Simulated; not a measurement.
# Single-point calculation of BaTiO3

System: BaTiO3 (R3m, 5 atoms in the cell).
Method: DFT, PBE, plane waves, PAW, no spin polarisation.

The structure derives from an entry of the Crystallography Open Database. Figures and captions count atoms from 1; the log counts them from 0 in places.

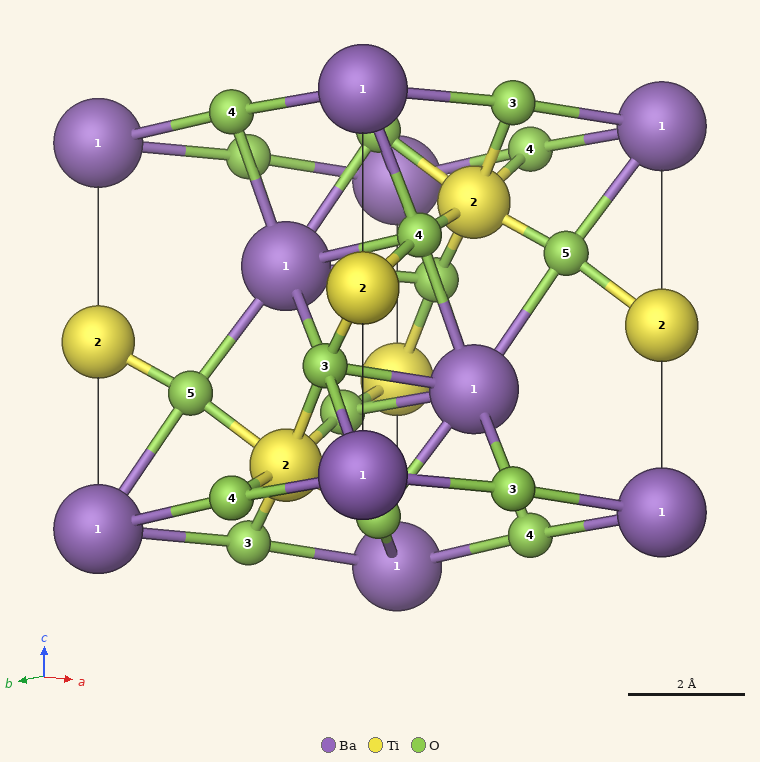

**Figure 1.** The structure as given in the input (ball-and-stick view of the cell 3 times as large as that of the calculation, set on its symmetry axes, seen at an oblique angle; atoms are numbered from 1 in the order of the input).

### Input
```yaml
crystal:
  lattice:
    - [2.8273666084, 1.6323808724, 2.3183934932]
    - [-2.8273666084, 1.6323808724, 2.3183934932]
    - [0.0, -3.2647617449, 2.3183934932]
  atoms:
    - { symbol: Ba, position: [0.0, 0.0, 0.0] }
    - { symbol: Ti, position: [0.4845, 0.4845, 0.4845] }
    - { symbol: O, position: [0.5086, 0.5086, 0.0175] }
    - { symbol: O, position: [0.0175, 0.5086, 0.5086] }
    - { symbol: O, position: [0.5086, 0.0175, 0.5086] }
basis:
  ecutwfc: 420
kpoints:
  mp_grid: { grid: [6, 6, 6] }
hamiltonian:
  xc: pbe
scf:
  occupations: { method: gaussian, width: 0.1 }
output:
  forces: true
  stress: true
  eigenvalues: true
```

Command:
```bash
dft run input.yaml --threads 1 --pin off --max-ram 2560MiB --backend cpu --events-out ev --progress --plain --runs-dir out
```

### Output
```
Engine: dft, x86_64-unknown-linux-gnu
Pseudopotentials: kind: paw
Pseudopotential: Ba, paw, valence charge 10, recommended cutoff 420 eV (normal), Ba.paw
Pseudopotential: Ti, paw, valence charge 12, recommended cutoff 420 eV (normal), Ti.paw
Pseudopotential: O, paw, valence charge 6, recommended cutoff 420 eV (normal), O.paw
Functional definition: PBE
  parameter kappa = 0.804
  parameter beta = 0.06672455060314922
  exchange = pbe_x(kappa = kappa, mu = beta*pi^2/3)
  correlation = pbe_c(beta = beta)
Crystal: 5 atoms, lattice volume = 64.201 Å³
Basis set: ecut = 420 eV, 1237 PW (Γ), exchange–correlation on 54×54×54 points (8 copies of the dense FFT grid, shifted against one another)
Bands: 25, of which v1, the nominal top of the filled ones, is band 20 counted from 1 (19 counted from 0)
Symmetry: 6 space group operations
Space group: R3m (ITA 160), of the structure as read, at distance tolerance 4.0e-5 Å
k-points: 32 of 216 (time reversal used)
Non-local potential: Ba, projectors of the file, l = 0: 3, l = 1: 2, l = 2: 2, l = 3: 2
Non-local potential: Ti, projectors of the file, l = 0: 3, l = 1: 2, l = 2: 3, l = 3: 1
Non-local potential: O, projectors of the file, l = 0: 2, l = 1: 2, l = 2: 1
PAW form: soft (Blöchl's): semilocal exchange-correlation on the pseudo side does not see the compensation charge
PAW one-centre angular grid: Ba, 194 points (default); XC on 64 Gauss nodes
PAW one-centre angular grid: Ti, 590 points (default); XC on 64 Gauss nodes
PAW one-centre angular grid: O, 110 points (default); XC on 64 Gauss nodes
Initial density: superposition of atomic densities (neutral atoms: chi_scale 0, normalization atom), corrected by the library's trained network
Initial wavefunctions: pseudopotential atomic-orbital guess
Functional: x = pbe(κ = 0.804, μ = 0.2195149727645171), c = pbe(β = 0.06672455060314922)
SCF iter   1: F=—  HF=-10159.592613 eV  |F-HF|=—  |Δ(HF+E_count)|=         —  Δρ=1.55e-3  dr2=9.45e-4  ethr=1.77e-3  ⟨swp⟩=5.8  Hψ=3907  notcnv=0
preconditioner: auto → Resta (q_TF=auto, 2.521 Å⁻¹)  ε∞=5.7  [insulator: Δε(μ)=2.419 eV  Ē_g=12.143 eV  σ=0.100 eV  W_gap=1.00  n_scr=18 (ndim 8)  ℏωp=26.2 eV  f_vac=0.000  D(μ)=0.00/eV (n_scr^D=0)  ε∞_Penn≈5.7]
SCF iter   2: F=—  HF=-10159.592977 eV  |F-HF|=—  |Δ(HF+E_count)|=   3.64e-4  Δρ=7.78e-4  dr2=2.54e-4  ethr=2.36e-6  ⟨swp⟩=2.0  Hψ=1626  notcnv=0
SCF iter   3: F=—  HF=-10159.593147 eV  |F-HF|=—  |Δ(HF+E_count)|=   1.70e-4  Δρ=1.05e-4  dr2=1.20e-5  ethr=6.35e-7  ⟨swp⟩=2.7  Hψ=1149  notcnv=0
SCF iter   4: F=—  HF=-10159.592600 eV  |F-HF|=—  |Δ(HF+E_count)|=   5.47e-4  Δρ=5.33e-5  dr2=2.16e-6  ethr=3.00e-8  ⟨swp⟩=2.0  Hψ=1402  notcnv=0
iter 5 did not close the SCF: its close was put off for the readings that it lacked (scf_convergence_deferred on its scf_iter line)
SCF iter   5: F=-10159.592600 eV  HF=-10159.592600 eV  |F-HF|=1.81e-8  |Δ(HF+E_count)|=   9.39e-8  Δρ=1.56e-5  dr2=9.50e-8  ethr=5.41e-9  ⟨swp⟩=2.7  Hψ=1342  notcnv=0
SCF iter   6: F=-10159.592600 eV  HF=-10159.592600 eV  |F-HF|=1.82e-9  |Δ(HF+E_count)|=   5.33e-8  Δρ=2.97e-6  dr2=2.69e-9  ethr=2.37e-10  ⟨swp⟩=7.3  Hψ=3913  notcnv=0
SCF 1 converged in 6 iterations: F = -10159.592600 eV  dr2 = 2.69e-9
  greatest PAW one-centre occupation: 0.999 electrons in one spin orbital (limit 2), on the Ti atom at site 1 (counted from 0), in its partial waves of l = 0
```

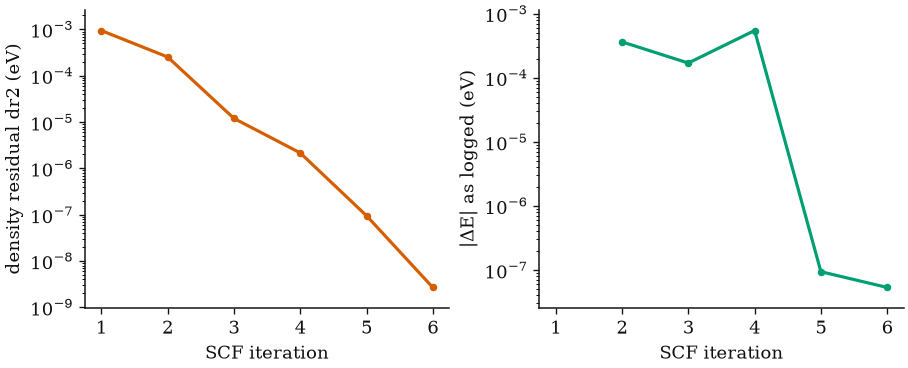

**Figure 2.** Convergence of the self-consistent field: density residual dr2 and size of the energy change against the SCF iteration. The residual falls at every step.

```
SCF converged after 6 iterations
Free energy (F): -10159.592600 eV
Harris-Foulkes:  -10159.592600 eV  (|F-HF|=1.82e-9)
Internal energy: -10159.592600 eV  (E = F + TS)
E sigma→0 (E₀):  -10159.592600 eV
Fermi energy:    11.449953 eV
--- Per-component energies (eV) ---
  E_band       = -139.649731
  E_kinetic    = 972.056250
  E_local      = -2119.658117  (includes V_loc(G=0)·N_el)
  E_nonlocal   = 203.972800
  E_hartree    = 830.180226
  E_xc         = -491.881928
  E_vxc        = -546.686260  (∫ρ·V_xc dr)
  E_paw        = -6745.055492  (= ΣΔE_a)
  E_vpaw       = -309.702355  (= ΣTr[D̂ρ^β])
  E_aug_tail   = 0.007345  (compensation charges beyond the density's cutoff)
  E_ewald      = -2809.213684
  E_smearing   = -0.000000  (= −TS)
  E_closure    = 0.000000  (closes the sum)
  Σ components = -10159.592600   (vs F -10159.592600, Δ=0.00e0)
--- Forces (eV/Å), atoms counted from 1 ---
  atom   1  Ba    -0.00000000     0.00000000    -0.13520857
  atom   2  Ti    -0.00000000    -0.00000000     0.13698270
  atom   3  O      0.00000000     0.12367287    -0.00058428
  atom   4  O     -0.10710384    -0.06183643    -0.00058428
  atom   5  O      0.10710384    -0.06183643    -0.00058428
  max |Σ_I F_I| component: 2.13e-5 eV/Å
--- Stress (GPa, compression-positive) ---
        5.100679      -0.000000       0.000000
       -0.000000       5.100679       0.000000
        0.000000       0.000000       4.917418
  P = ⅓ Tr σ = 5.0396 GPa (50.396 kbar)
--- Band table (eV; the first three rows and the last of 32) ---
  k-point 0: bands = ["-45.9602", "-22.2316", "-22.2316", "-22.2270", "-14.3943", "-6.5404", "-5.8785", "-5.8785", "0.4150", "0.4150", "0.4172", "8.0621", "8.0621", "8.0624", "8.9171", "8.9171", "9.1503", "9.7435", "9.8742", "9.8742", "12.6688", "12.6688", "12.8152", "14.7891", "14.7891"]
  k-point 1: bands = ["-45.9599", "-22.2436", "-22.2310", "-22.2277", "-14.3648", "-6.5619", "-5.8704", "-5.8524", "0.4550", "0.4570", "0.5192", "7.6095", "7.9814", "7.9929", "8.6486", "8.6804", "8.9887", "9.3353", "9.7560", "9.7767", "12.7161", "13.0369", "13.0665", "14.7856", "15.4037"]
  k-point 2: bands = ["-45.9595", "-22.2697", "-22.2300", "-22.2268", "-14.3046", "-6.6862", "-5.8540", "-5.7004", "0.5378", "0.5422", "0.7224", "6.7748", "7.7359", "7.7511", "8.3093", "8.3560", "8.6969", "8.8025", "9.4549", "9.5405", "12.7882", "13.7037", "13.8002", "14.7720", "16.1860"]
  k-point 31: bands = ["-45.9575", "-22.2780", "-22.2780", "-22.2731", "-14.1307", "-5.6656", "-5.6547", "-5.6547", "-0.2996", "-0.2996", "-0.2943", "5.9413", "6.6055", "6.6055", "7.9132", "7.9132", "7.9574", "10.2189", "10.2189", "10.2335", "14.6128", "14.7624", "14.7624", "16.9447", "16.9447"]
```

### Results in brief

| quantity | value |
| --- | --- |
| outcome | converged |
| space group (tolerance 0.01 Å) | R3m (160) |
| electrons treated | 40 |
| free energy | −10159.5926 eV |
| Fermi energy | 11.450 eV |
| gap on the k-point mesh | 2.44 eV |
| pressure | 5.04 GPa |
| largest force (length of the vector) | 0.137 eV/Å |
| hardware | 1 thread of Intel Xeon @ 2.50GHz (Skylake/Cascade Lake), 189 GiB of memory available, shared host |
| wall time | 12 s |
| peak memory | 0.4 GiB |

### Remarks

These settings are looser than, or depart from, a standard set-up, so the numbers are not reference values for this system. The k-point mesh is coarse (a preliminary or cheap run), so energies and forces are approximate.
